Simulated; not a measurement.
# Monte Carlo for the magnet KMnF₃

KMnF₃, cubic, space group Pm3̄m (No. 221), with a = 4.189 Å. Exchange couplings were computed with PBEsol+U (a plane-wave cutoff of 420 eV and 4 × 8 × 8 k-points for the magnetic cell of 10 atoms), with U = 4 eV on Mn d, in the antiferromagnetic state. A classical Heisenberg model with these couplings (pairs out to 4.2 Å, 768 spins in a periodic cell) was then sampled by Monte Carlo. The order parameter is 1 when all spins follow the pattern of the state that the couplings come from.

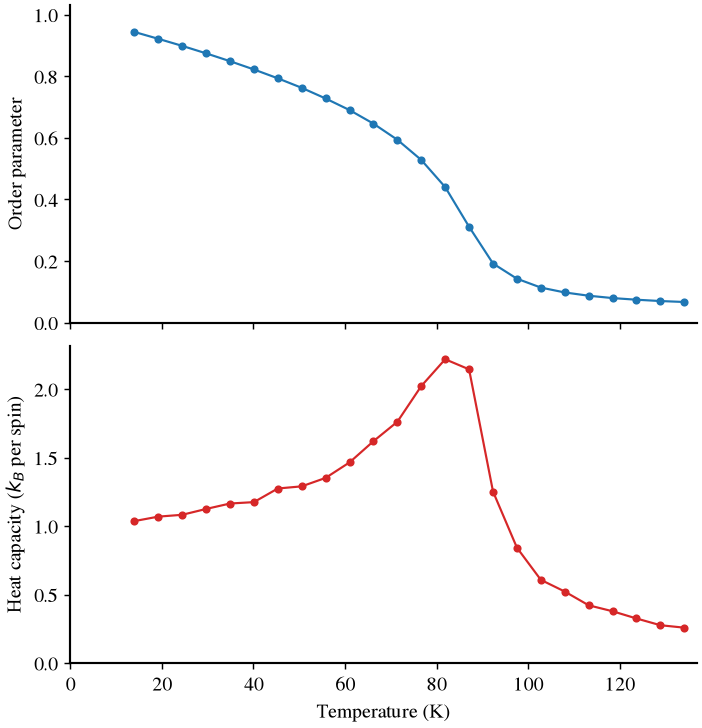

The heat capacity is highest at 82 K, and the order parameter falls through one half at 78 K. Mean-field theory with the same couplings gives 117 K, 42 % more: it leaves out fluctuations, and the small cell moves the peak down by a few per cent too. Above the transition the order parameter doesn't drop to zero, because the cell holds only 768 spins. In experiment too, the crystal is an antiferromagnet.

The run (SCF, exchange couplings and bands, from a saved state, PBEsol+U, spin-polarised, KMnF3, 10 atoms, k-mesh 4×8×8, cutoff 420 eV) took 3.9 min on 4 threads of Arm Neoverse V1, shared host. The earlier runs whose files it reads are not counted.
